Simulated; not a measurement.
C2H5AlSi: single-point calculation

System: C2H5AlSi.
Method: RKS wB97M-V/def2-TZVPP.

The geometry comes from this level: PBE0-D4/def2-TZVP.

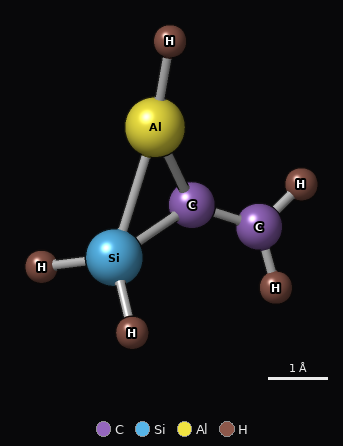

Figure 1. The structure as given in the input (ball-and-stick view, seen at a tilt). Sticks mark near contacts.

## Input
```yaml
crystal:
  periodic: [false, false, false]
  atoms:
    - {symbol: C, position_ang: [0.065737, 0.802428, -0.870984]}
    - {symbol: C, position_ang: [-0.345346, -0.084294, 0.038992]}
    - {symbol: Si, position_ang: [0.173559, -1.848563, 0.493339]}
    - {symbol: Al, position_ang: [-0.595295, -0.169737, 1.951695]}
    - {symbol: H, position_ang: [-0.883244, -2.821003, 0.089595]}
    - {symbol: H, position_ang: [0.718968, 0.535291, -1.703545]}
    - {symbol: H, position_ang: [-0.230267, 1.850655, -0.834704]}
    - {symbol: H, position_ang: [1.511075, -2.378678, 0.094837]}
    - {symbol: H, position_ang: [-0.960439, 0.696967, 3.225999]}
basis:
  gaussian: {orbitals: def2-TZVPP}
hamiltonian: {xc: {name: wB97M-V}}
```

Machine: 2 threads of Arm Neoverse V1, 23 GiB of memory available, shared host.

Launch command:
```bash
dft run in.yaml --threads 2 --pin off --events-out ev --progress --plain --max-ram 4352MiB
```

## Log
```
Functional definition: wB97M-V
  name "wB97M-V"
  cite "Mardirossian & Head-Gordon, J. Chem. Phys. 144, 214110 (2016) doi:10.1063/1.4952647"
  cite "Becke, J. Chem. Phys. 107, 8554 (1997) doi:10.1063/1.475007"
  cite "Vydrov & Van Voorhis, J. Chem. Phys. 133, 244103 (2010) doi:10.1063/1.3521275"
  # Of w^i u^j: cxij and so on, Table III.
  parameter omega = 0.3/bohr
  parameter cx = 0.15
  parameter cx01 = 1.007
  parameter cx10 = 0.259
  parameter css00 = 0.443
  parameter css04 = -1.437
  parameter css10 = -4.535
  parameter css20 = -3.390
  parameter css43 = 4.278
  parameter cos00 = 1.000
  parameter cos10 = 1.358
  parameter cos20 = 2.924
  parameter cos21 = -8.812
  parameter cos60 = -1.390
  parameter cos61 = 9.142
  parameter b = 6.0
  parameter c = 0.01
  gx(w, u) = 1 - cx + cx01*u + cx10*w
  gss(w, u) = css00 + css04*u^4 + css10*w + css20*w^2 + css43*w^4*u^3
  gos(w, u) = cos00 + cos10*w + (cos20 + cos21*u)*w^2 + (cos60 + cos61*u)*w^6
  exchange = spin_sum(e_x_unif_sr(omega)*gx(b97_w, b97_u_x)) + cx*exact_x_sr(omega) + exact_x_lr(omega)
  correlation = spin_sum(e_c_pw_mod_same_spin*gss(b97_w, b97_u_same))
      + integral(e_c_pw_mod_opposite_spin*gos(b97_w_opposite, b97_u_opposite)) + vv10(b, c)
1218 factors; their error is unknown
298 factors; integrals over basis functions are off by at most 1.7e-5 eV
mean field evaluation 1: about -16620.4218 eV, gradient 4.7e1 eV
mean field evaluation 2: about -16619.9881 eV, gradient 4.8e1 eV
mean field evaluation 4: about -16626.3328 eV, gradient 1.6e0 eV
mean field evaluation 8: about -16626.3525 eV, gradient 7.4e-2 eV
mean field evaluation 16: about -16626.3550 eV, gradient 2.5e-4 eV
mean field -16626.35496814 eV, -611.0072753308 hartree, gradient 4.9e-5 eV, S^2 0.000000; 0 other end points of the search recorded, 0 dependent functions left out
reference -16626.35502478 eV, -611.0072774126 hartree; 22, 22 occupied and 194, 194 virtual orbitals, 1218 factors
Total energy: -16626.35502478 eV, -611.0072774126 hartree
```

## Results in brief

- outcome: converged
- total energy: −16626.3550 eV
- SCF solution under orbital rotations: stable
- wall time: 14 s (CPU time 27 s)
- peak memory: 0.51 GiB
